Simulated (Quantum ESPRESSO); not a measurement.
# MgSc: near-edge structure at the Mg K edge

MgSc (space group Pm3̄m, No. 221), a = 3.596 Å. The absorbing Mg atom has eight Sc at 3.11 Å and six Mg at 3.60 Å as nearest neighbours. The Mg K edge was computed with PBEsol in Quantum ESPRESSO's XSpectra, from dipole transitions into the empty bands. One of the 8 atoms of the repeated cell carries a core hole, and the excited electron sits in the lowest empty state. Each line is drawn as a Lorentzian of 0.4 eV half width that widens to 1.75 eV at 25 eV.

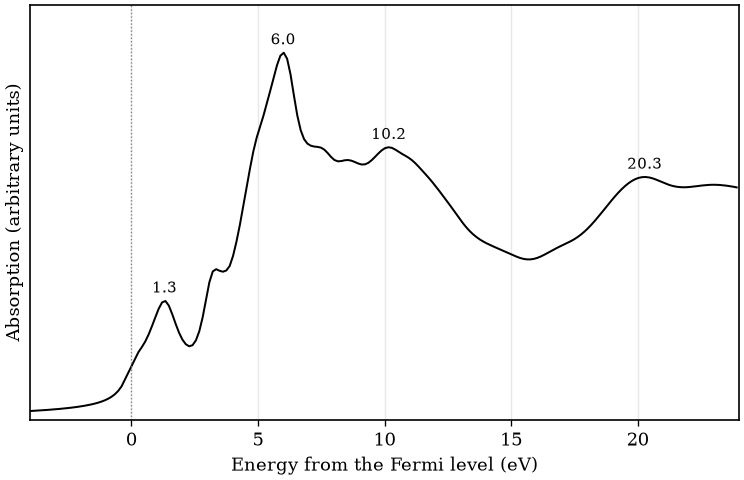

The strongest maximum lies 6.0 eV above the Fermi level; further maxima stand at 1.3 eV, 10.2 eV and 20.3 eV (32 %, 74 % and 66 % of its height). Half of the greatest height is reached at 4.2 eV. With holes 6.2 Å apart the shape may not be converged with the size of the cell. The run says nothing on whether this crystal structure is the stable one.

What the underlying runs cost (PBEsol, MgSc, cutoff 50 Ry), all on 4 MPI ranks of Arm Neoverse V2, shared host:

| program | run | atoms | k-mesh | core hole | wall time |
| --- | --- | --- | --- | --- | --- |
| Quantum ESPRESSO's pw.x | SCF | 2 | 7×7×7 | – | 5.3 s |
| Quantum ESPRESSO's pw.x | SCF | 8 | 5×5×5 | XCH | 46 s |
| Quantum ESPRESSO's xspectra.x | absorption spectrum | 8 | 6×6×6 | XCH | 3.5 min |

Each time is that of one step. Some steps read the files of earlier runs, which need not all be listed here.

[This study's Quantum ESPRESSO runs used version 7.5.]
